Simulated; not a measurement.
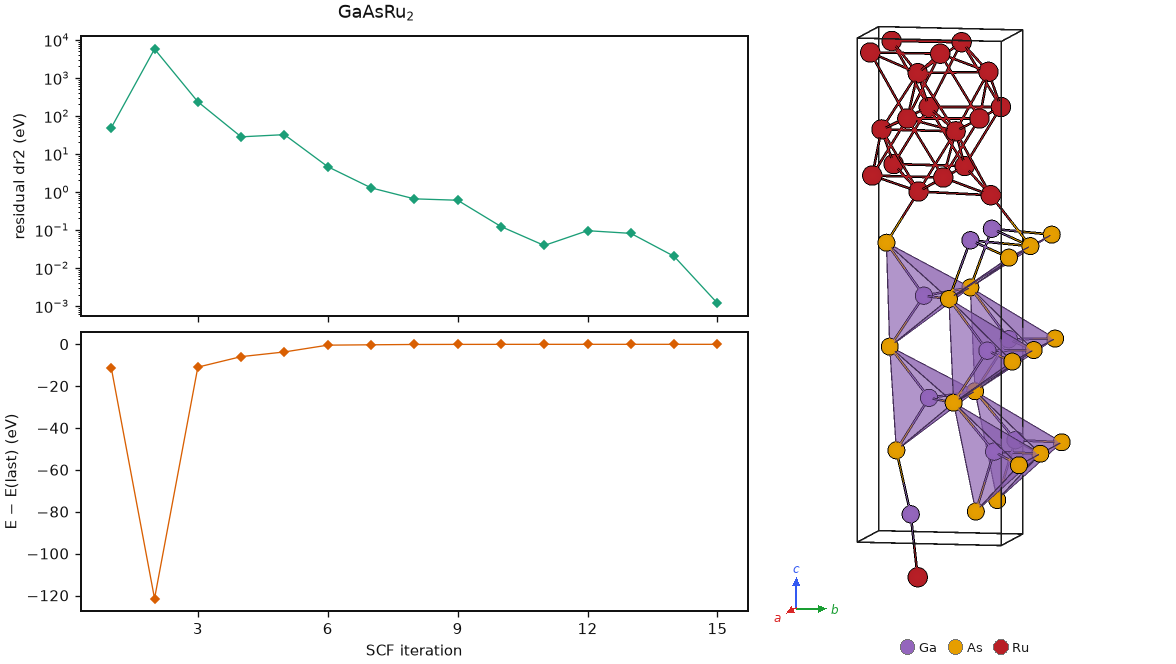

Beside the plot: the structure.

The plot shows the SCF iterations of a calculation: density residual dr2, Harris–Foulkes energy less its last value.

GaAsRu$_{2}$ (interface cell, 24 atoms in the cell), run with an electronic-structure code.

```
crystal:
  lattice:
    - [3.9621891213, 0.0, 0.0]
    - [0.0, 5.603381592, 0.0]
    - [0.0, 0.0, 19.3281747464]
  atoms:
    - { symbol: Ga, position: [-0.5, 0.2964528818, 0.045871171] }
    - { symbol: As, position: [0.0, 0.8232845763, 0.0663303951] }
    - { symbol: Ga, position: [-1.0, 0.950234312, 0.1859408935] }
    - { symbol: As, position: [-0.5, 1.1969815755, 0.1720536928] }
    - { symbol: Ga, position: [-1.5, 1.4239362566, 0.2776864467] }
    - { symbol: As, position: [-1.0, 1.6693681538, 0.2810979455] }
    - { symbol: Ga, position: [-2.0, 1.9036004674, 0.3859008954] }
    - { symbol: As, position: [-1.5, 2.1510392852, 0.3774010018] }
    - { symbol: Ga, position: [-2.5, 2.388360444, 0.4801042642] }
    - { symbol: As, position: [-2.0, 2.6365187915, 0.4866879] }
    - { symbol: Ga, position: [-3.0, 2.7861495574, 0.6041778356] }
    - { symbol: As, position: [-2.5, 3.1280096502, 0.5834787221] }
    - { symbol: Ru, position: [-2.5, 3.350720026, 0.6865542045] }
    - { symbol: Ru, position: [-2.5, 3.852062826, 0.6826004442] }
    - { symbol: Ru, position: [-2.0, 3.5972198185, 0.7273691944] }
    - { symbol: Ru, position: [-2.0, 4.1039276479, 0.7279461949] }
    - { symbol: Ru, position: [-2.5, 3.6085966267, 0.807639615] }
    - { symbol: Ru, position: [-2.5, 4.0934563192, 0.8079821731] }
    - { symbol: Ru, position: [-2.0, 3.8487228522, 0.8461463176] }
    - { symbol: Ru, position: [-2.0, 4.3475928577, 0.8428632805] }
    - { symbol: Ru, position: [-2.5, 3.8364306286, 0.9272479547] }
    - { symbol: Ru, position: [-2.5, 4.3454130578, 0.9212997925] }
    - { symbol: Ru, position: [-2.0, 4.0899065232, 0.9720533382] }
    - { symbol: Ru, position: [-2.0, 4.5760178508, 0.9728329338] }
kpoints:
  mp_grid: { grid: [9, 6, 2] }
hamiltonian:
  xc: pbe
  pseudopotentials: { kind: paw, source: dft }
scf:
  occupations: { method: gaussian, width: 0.1 }
  mixing: { preconditioner: resta }
output:
  forces: true
  eigenvalues: true
  stress: true
```

Launched with:
```bash
dft run input.yaml --threads 4 --pin off --max-ram 8192MiB --backend cpu --events-out ev --progress --plain --runs-dir out
```

Q: Was self-consistency reached?

A: It did not finish: the time limit cut it off after 15 iterations. The residual first shoots up to about 6 × 10³ at step 2. It is still falling at the last step (down to 1.2 × 10⁻³).

Time and hardware: the run behind this (24 atoms in its input) was stopped at its time limit after 6.5 min of wall time on 4 threads of Intel Xeon 6975P-C (Granite Rapids), with a peak memory of 7.4 GiB. The host was shared with other jobs. The program was a development build.
